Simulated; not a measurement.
**C₄HF₅: single points with varied inputs**

Aim: run C₄HF₅ under a spread of inputs, and see what each costs and gives.

Method: the settings change from run to run; program: unnamed code, Gaussian basis.

### 1 The molecule

The geometry comes from an earlier relaxation with PBE0-D4 in a triple-zeta def2 set; it is a stationary point, not always the lowest conformer.

SMILES `FC(F)C#CC(F)(F)F`, 10 atoms, charge 0, spin multiplicity 1.

Atoms are counted from 1 here; the program's logs count them from 0.

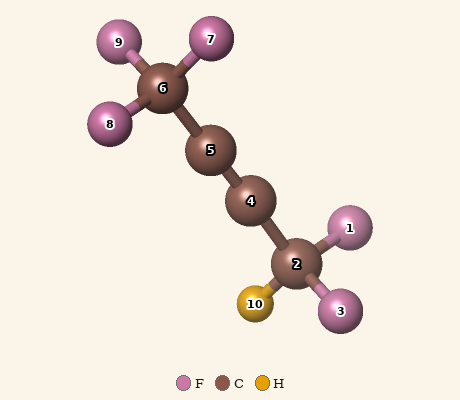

The structure; fluorine pink, carbon brown, hydrogen amber; atoms are numbered from 1 in the order of the file.

### 2 wB97X-V/def2-TZVPP

Options: atoms shaken by 0.08 Å, high accuracy, the search for lower states set to light.

in.yaml reads:

```yaml
crystal:
  periodic: [false, false, false]
  atoms:
    - {symbol: F, position_ang: [2.708262, -0.314555, 0.398778]}
    - {symbol: C, position_ang: [1.948377, -0.506928, -0.503605]}
    - {symbol: F, position_ang: [1.968734, -1.972630, -0.896091]}
    - {symbol: C, position_ang: [0.598320, -0.138549, -0.102141]}
    - {symbol: C, position_ang: [-0.365444, 0.166600, 0.262057]}
    - {symbol: C, position_ang: [-1.785572, 0.486172, 0.500525]}
    - {symbol: F, position_ang: [-2.208833, 0.022535, 1.587301]}
    - {symbol: F, position_ang: [-2.797738, 0.335213, -0.541774]}
    - {symbol: F, position_ang: [-2.056406, 1.911224, 0.680409]}
    - {symbol: H, position_ang: [2.245842, 0.002817, -1.438718]}
basis:
  gaussian: {orbitals: def2-TZVPP}
hamiltonian: {xc: {name: wB97X-V}}
accuracy: high
scf: {lower_state_search: light}
output: {forces: true}
```

Launch:

```sh
$ dft run in.yaml --threads 4 --pin off --events-out ev --progress --plain --max-ram 11315MiB
```

Log, shortened:

```text
Functional definition: wB97X-V
  name "wB97X-V"
  cite "Mardirossian & Head-Gordon, Phys. Chem. Chem. Phys. 16, 9904 (2014) doi:10.1039/C3CP54374A"
  cite "Becke, J. Chem. Phys. 107, 8554 (1997) doi:10.1063/1.475007"
  cite "Vydrov & Van Voorhis, J. Chem. Phys. 133, 244103 (2010) doi:10.1063/1.3521275"
[...]
      + integral(e_c_pw_opposite_spin*poly(b97_u_opposite, cos0, cos1)) + vv10(b, c)
5029 factors; integrals over basis functions are off by at most 3.9e-8 eV
488 factors; integrals over basis functions are off by at most 1.3e-9 eV
[...]
mean field -17745.30533448 eV, -652.1279428422 hartree, gradient 6.3e-8 eV, S^2 0.000000; 0 other end points of the search recorded, 0 dependent functions left out
[...]
reference -17745.30533432 eV, -652.1279428364 hartree; 35, 35 occupied and 258, 258 virtual orbitals, 5029 factors
Total energy: -17745.30533432 eV, -652.1279428364 hartree
Atom 0 at     2.708262    -0.314555     0.398778 Å, force     6.110588     0.904584     6.519762 eV/Å
Atom 1 at     1.948377    -0.506928    -0.503605 Å, force    -4.794543    -3.163646    -7.517203 eV/Å
Atom 2 at     1.968734    -1.972630    -0.896091 Å, force    -0.183054     2.865149     0.964827 eV/Å
Atom 3 at     0.598320    -0.138549    -0.102141 Å, force    16.371077    -5.698719    -6.153418 eV/Å
Atom 4 at    -0.365444     0.166600     0.262057 Å, force   -18.577496     5.461553     4.918352 eV/Å
Atom 5 at    -1.785572     0.486172     0.500525 Å, force    -2.815138     5.444137    -2.525092 eV/Å
Atom 6 at    -2.208833     0.022535     1.587301 Å, force    -1.054964    -2.438876     2.239313 eV/Å
Atom 7 at    -2.797738     0.335213    -0.541774 Å, force     3.067608    -1.378042     1.748693 eV/Å
Atom 8 at    -2.056406     1.911224     0.680409 Å, force     1.950797    -1.699286    -0.348998 eV/Å
Atom 9 at     2.245842     0.002817    -1.438718 Å, force    -0.074875    -0.296854     0.153762 eV/Å
Dipole moment:     0.466436     0.095042    -0.020221 e Å
```

Wall time 84 s (4 threads of Arm Neoverse V1, shared host); peak memory 2.9 GiB.

Largest force 19.979 eV/Å, dipole 2.29 D.

### 3 wB97M-V/cc-pVDZ

Set apart from the defaults: atoms shaken by 0.03 Å, finite nuclei, the search for lower states set to full.

in.yaml reads:

```yaml
crystal:
  periodic: [false, false, false]
  atoms:
    - {symbol: F, position_ang: [2.855954, -0.341178, 0.425304]}
    - {symbol: C, position_ang: [1.927727, -0.541697, -0.538492]}
    - {symbol: F, position_ang: [1.957053, -1.916736, -0.860599]}
    - {symbol: C, position_ang: [0.610092, -0.201111, -0.122196]}
    - {symbol: C, position_ang: [-0.527793, 0.172865, 0.127566]}
    - {symbol: C, position_ang: [-1.886778, 0.555106, 0.561926]}
    - {symbol: F, position_ang: [-2.342178, -0.079601, 1.599956]}
    - {symbol: F, position_ang: [-2.739946, 0.371488, -0.433684]}
    - {symbol: F, position_ang: [-1.854215, 1.838445, 0.739551]}
    - {symbol: H, position_ang: [2.220973, -0.042093, -1.459685]}
basis:
  gaussian: {orbitals: cc-pVDZ, nuclear_model: gaussian}
hamiltonian: {xc: {name: wB97M-V}}
scf: {lower_state_search: full}
```

The command is unchanged.

Log, shortened:

```text
Functional definition: wB97M-V
  name "wB97M-V"
  cite "Mardirossian & Head-Gordon, J. Chem. Phys. 144, 214110 (2016) doi:10.1063/1.4952647"
  cite "Becke, J. Chem. Phys. 107, 8554 (1997) doi:10.1063/1.475007"
  cite "Vydrov & Van Voorhis, J. Chem. Phys. 133, 244103 (2010) doi:10.1063/1.3521275"
  # Of w^i u^j: cxij and so on, Table III.
[...]
  gx(w, u) = 1 - cx + cx01*u + cx10*w
  gss(w, u) = css00 + css04*u^4 + css10*w + css20*w^2 + css43*w^4*u^3
  gos(w, u) = cos00 + cos10*w + (cos20 + cos21*u)*w^2 + (cos60 + cos61*u)*w^6
[...]
      + integral(e_c_pw_mod_opposite_spin*gos(b97_w_opposite, b97_u_opposite)) + vv10(b, c)
1212 factors; integrals over basis functions are off by at most 9.3e-4 eV
285 factors; integrals over basis functions are off by at most 2.9e-6 eV
[...]
mean field -17742.43707822 eV, -652.0225363688 hartree, gradient 6.1e-5 eV, S^2 0.000000; 0 other end points of the search recorded, 0 dependent functions left out
reference -17742.43710396 eV, -652.0225373149 hartree; 35, 35 occupied and 96, 96 virtual orbitals, 1212 factors
Total energy: -17742.43710396 eV, -652.0225373149 hartree
```

Run time: 8.5 s. Hardware: 4 threads of Arm Neoverse V1, shared host; peak memory 0.43 GiB.

### 4 wB97X-V/def2-SVP

This run has atoms shaken by 0.08 Å.

in.yaml reads:

```yaml
crystal:
  periodic: [false, false, false]
  atoms:
    - {symbol: F, position_ang: [2.790664, -0.387036, 0.425812]}
    - {symbol: C, position_ang: [1.837769, -0.720301, -0.526321]}
    - {symbol: F, position_ang: [1.980807, -1.886485, -0.908114]}
    - {symbol: C, position_ang: [0.506402, -0.196815, -0.168227]}
    - {symbol: C, position_ang: [-0.464136, 0.165291, 0.134855]}
    - {symbol: C, position_ang: [-1.920774, 0.497514, 0.437325]}
    - {symbol: F, position_ang: [-2.260212, -0.138599, 1.643405]}
    - {symbol: F, position_ang: [-2.990127, 0.219474, -0.361921]}
    - {symbol: F, position_ang: [-1.940881, 1.921640, 0.816046]}
    - {symbol: H, position_ang: [2.209475, -0.057586, -1.497467]}
basis:
  gaussian: {orbitals: def2-SVP}
hamiltonian: {xc: {name: wB97X-V}}
```

Launched as before.

Log, shortened:

```text
Functional definition: wB97X-V
  name "wB97X-V"
  cite "Mardirossian & Head-Gordon, Phys. Chem. Chem. Phys. 16, 9904 (2014) doi:10.1039/C3CP54374A"
  cite "Becke, J. Chem. Phys. 107, 8554 (1997) doi:10.1063/1.475007"
  cite "Vydrov & Van Voorhis, J. Chem. Phys. 133, 244103 (2010) doi:10.1063/1.3521275"
[...]
      + integral(e_c_pw_opposite_spin*poly(b97_u_opposite, cos0, cos1)) + vv10(b, c)
1278 factors; integrals over basis functions are off by at most 1.1e-3 eV
250 factors; integrals over basis functions are off by at most 5.2e-6 eV
[...]
mean field -17724.32577001 eV, -651.3569580684 hartree, gradient 1.5e-5 eV, S^2 0.000000; 0 other end points of the search recorded, 0 dependent functions left out
reference -17724.32576892 eV, -651.3569580284 hartree; 35, 35 occupied and 96, 96 virtual orbitals, 1278 factors
Total energy: -17724.32576892 eV, -651.3569580284 hartree
```

Run time: 7 s. Hardware: 4 threads of Arm Neoverse V1, shared host; peak memory 0.41 GiB.

### 5 PBEsol/ANO-RCC-VTZP

Set apart from the defaults: a point charge of 0.50 e beside it, D4 dispersion.

in.yaml reads:

```yaml
crystal:
  periodic: [false, false, false]
  atoms:
    - {symbol: F, position_ang: [2.798054, -0.319938, 0.428316]}
    - {symbol: C, position_ang: [1.919363, -0.564679, -0.567899]}
    - {symbol: F, position_ang: [1.959920, -1.885552, -0.847370]}
    - {symbol: C, position_ang: [0.569924, -0.178050, -0.155889]}
    - {symbol: C, position_ang: [-0.534749, 0.167794, 0.145137]}
    - {symbol: C, position_ang: [-1.887090, 0.583164, 0.523041]}
    - {symbol: F, position_ang: [-2.305911, -0.072138, 1.604883]}
    - {symbol: F, position_ang: [-2.751619, 0.342406, -0.463335]}
    - {symbol: F, position_ang: [-1.925771, 1.888533, 0.792916]}
    - {symbol: H, position_ang: [2.241079, -0.012541, -1.456900]}
basis:
  gaussian: {orbitals: ANO-RCC-VTZP, point_charges: [{charge: 0.50, position_ang: [5.824, -0.607, -0.326]}]}
hamiltonian: {xc: {name: PBEsol}, dispersion: d4}
output: {forces: true}
```

Launched as before.

Log, shortened:

```text
Functional definition: PBEsol
  name "PBEsol"
  cite "Perdew et al., Phys. Rev. Lett. 100, 136406 (2008) doi:10.1103/PhysRevLett.100.136406"
  cite "Perdew, Burke & Ernzerhof, Phys. Rev. Lett. 77, 3865 (1996) doi:10.1103/PhysRevLett.77.3865"
  parent pbesol
[...]
1960 factors; their error is unknown
[...]
mean field -17693.84930731 eV, -650.2369687218 hartree, gradient 4.0e-5 eV, S^2 0.000000; 0 other end points of the search recorded, 0 dependent functions left out
[...]
reference -17693.84938755 eV, -650.2369716705 hartree; 35, 35 occupied and 249, 249 virtual orbitals, 1960 factors
Total energy: -17693.91458195 eV, -650.2393675207 hartree
Relativity: scalar
Atom 0 at     2.798054    -0.319938     0.428316 Å, force     0.741941     0.132051     0.580491 eV/Å
Atom 1 at     1.919363    -0.564679    -0.567899 Å, force    -1.071440     0.157398    -0.161839 eV/Å
Atom 2 at     1.959920    -1.885552    -0.847370 Å, force     0.134881    -0.481366    -0.101454 eV/Å
Atom 3 at     0.569924    -0.178050    -0.155889 Å, force     1.228216    -0.347527    -0.327029 eV/Å
Atom 4 at    -0.534749     0.167794     0.145137 Å, force    -0.986272     0.310921     0.267453 eV/Å
Atom 5 at    -1.887090     0.583164     0.523041 Å, force     0.145774    -0.069041    -0.060451 eV/Å
Atom 6 at    -2.305911    -0.072138     1.604883 Å, force    -0.081442    -0.291972     0.420527 eV/Å
Atom 7 at    -2.751619     0.342406    -0.463335 Å, force    -0.256998    -0.121585    -0.418945 eV/Å
Atom 8 at    -1.925771     1.888533     0.792916 Å, force     0.073279     0.515829     0.090274 eV/Å
Atom 9 at     2.241079    -0.012541    -1.456900 Å, force     0.116073     0.209396    -0.340482 eV/Å
Dipole moment:    -0.054171     0.162841    -0.248022 e Å
```

Wall time 13 s (4 threads of Arm Neoverse V1, shared host); peak memory 0.67 GiB.

Largest force 1.318 eV/Å, dipole 1.45 D.

### 6 CAM-B3LYP/6-31++G**

Set apart from the defaults: D4 dispersion.

in.yaml, as its differences from that of step 5:

```diff
@@ -14,4 +14,3 @@
 basis:
-  gaussian: {orbitals: ANO-RCC-VTZP, point_charges: [{charge: 0.50, position_ang: [5.824, -0.607, -0.326]}]}
-hamiltonian: {xc: {name: PBEsol}, dispersion: d4}
-output: {forces: true}
+  gaussian: {orbitals: "6-31++G**"}
+hamiltonian: {xc: {name: CAM-B3LYP}, dispersion: d4}
```

Same command.

Log, shortened:

```text
Functional definition: CAM-B3LYP
  name "CAM-B3LYP"
  cite "Yanai, Tew & Handy, Chem. Phys. Lett. 393, 51 (2004) doi:10.1016/j.cplett.2004.06.011"
  cite "Iikura, Tsuneda, Yanai & Hirao, J. Chem. Phys. 115, 3540 (2001) doi:10.1063/1.1383587"
  cite "Becke, Phys. Rev. A 38, 3098 (1988) doi:10.1103/PhysRevA.38.3098"
  cite "Lee, Yang & Parr, Phys. Rev. B 37, 785 (1988) doi:10.1103/PhysRevB.37.785"
  cite "Vosko, Wilk & Nusair, Can. J. Phys. 58, 1200 (1980) doi:10.1139/p80-159"
[...]
  # Exact exchange under (alpha + beta erf(omega r))/r, Becke's under what is left of 1/r.
[...]
1580 factors; their error is unknown
398 factors; integrals over basis functions are off by at most 1.7e-5 eV
[...]
mean field -17741.88920217 eV, -652.0024022954 hartree, gradient 2.5e-5 eV, S^2 0.000000; 0 other end points of the search recorded, 1 dependent functions left out
reference -17741.88936535 eV, -652.0024082919 hartree; 35, 35 occupied and 141, 141 virtual orbitals, 1580 factors
Total energy: -17742.05011904 eV, -652.0083158813 hartree
```

Wall time 6 s (4 threads of Arm Neoverse V1, shared host); peak memory 0.48 GiB.

[end of part 1 of 2]
